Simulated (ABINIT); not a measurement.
A series of runs on Diamond (Fd-3m, 2 atoms a cell).

The structure is cubic, space group Fd-3m (No. 227). Conventional cell: a = 3.567 Å, b = 3.567 Å, c = 3.567 Å, α = 90.00°, β = 90.00°, γ = 90.00°. Nearest to C lie 4 C at 1.54 Å.

```xyz
2
Lattice="0.0000 1.7834 1.7834 1.7834 0.0000 1.7834 1.7834 1.7834 0.0000" Properties=species:S:1:pos:R:3 pbc="T T T"
C     0.0000    0.0000    0.0000
C     0.8917    0.8917    0.8917
```

The cell and positions come from the Crystallography Open Database and are kept as given unless a step says otherwise.

One G0W0 run on PBE (8×8×8 mesh, 66 bands, screening to 244.9 eV, Godby-Needs plasmon pole) corrected all points of the mesh. The rows give the highest filled level at some of them and its correction, each set counted from its own valence top. Program: ABINIT 10.8.3.

```tsv
k point	PBE level (eV)	correction (eV)
(-0.250, 0.500, 0.250)	-8.332	-0.525
(0.500, 0.375, 0.125)	-5.951	-0.395
(-0.375, 0.375, 0.000)	-5.379	-0.355
(0.375, 0.250, 0.125)	-2.894	-0.217
(-0.250, 0.125, 0.000)	-1.846	-0.127
Γ	0	0.000
```

Question: Fit the values against the PBE level by a straight line and predict the withheld point, (0.500, 0.250, 0.125) (PBE level = -4.09). How good is the prediction?

Least squares: the means are x = -4.067 and y = -0.270 eV; Σ(x − x̄)(y − ȳ) = 2.914 and Σ(x − x̄)² = 46.31, so the slope is 0.06293.

correction: -0.014 +0.0629 x eV, with an r.m.s. residual of 0.012 eV. It predicts -0.271 eV; the run gave -0.288 eV, a miss of −0.017 eV, 3 % of the range of the series. The prediction is good.

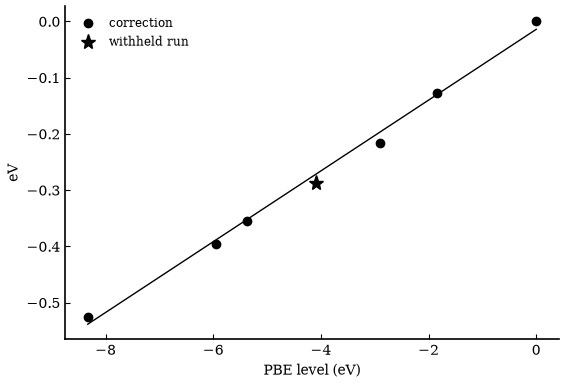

The fit and the withheld run.

A rigid shift has slope zero. Here the highest filled band is stretched by 6.3 %, and over these points the correction spans 0.53 eV.

Limits: not at the basis limit.

Wall times in the study that this comes from, which may hold more runs than are used here (ABINIT, PBE, C, 2 atoms, cutoff 37 Ha), all on 4 MPI ranks of Arm Neoverse V1, shared host:

| run | k-mesh | bands | screening cutoff | frequencies | wall time |
| --- | --- | --- | --- | --- | --- |
| SCF | 10×10×10 | – | – | – | 3.9 s |
| states at fixed density | 8×8×8 | 74 | – | – | 8 s |
| screening | 8×8×8 | 66 | 9 Ha | plasmon pole | 49 s |
| G0W0 self-energy | 8×8×8 | 66 | 9 Ha | plasmon pole | 9.4 min |

Each time is that of one step. Some steps read the files of earlier runs, which need not all be listed here.

[Paths, hosts, dates, memory and timing lines, banners, echoed tables and standing remarks are left out of the program output.]

[Logs are printed without paths, hosts, clocks, repeated set-up lines and the standing remarks that a program may print on its own settings, such as how far it seeks lower states.]

[Runs of the session that timed out or met a known fault of the program may be left out.]

[Hosts, paths, dates, database ids (printed as entryN), source tags and the programs' standing remarks are cut or masked in the printed files.]

[G0W0 gaps are taken among the corrected bands and points alone; a level outside them can change the order at an edge.]

[Where the unnamed code stands beside ABINIT at settings called matched, ABINIT's density can come from a denser mesh and the files from another edition; pairs whose starting gaps differed by over 0.03 eV were left out, so agreement reads better than it is.]
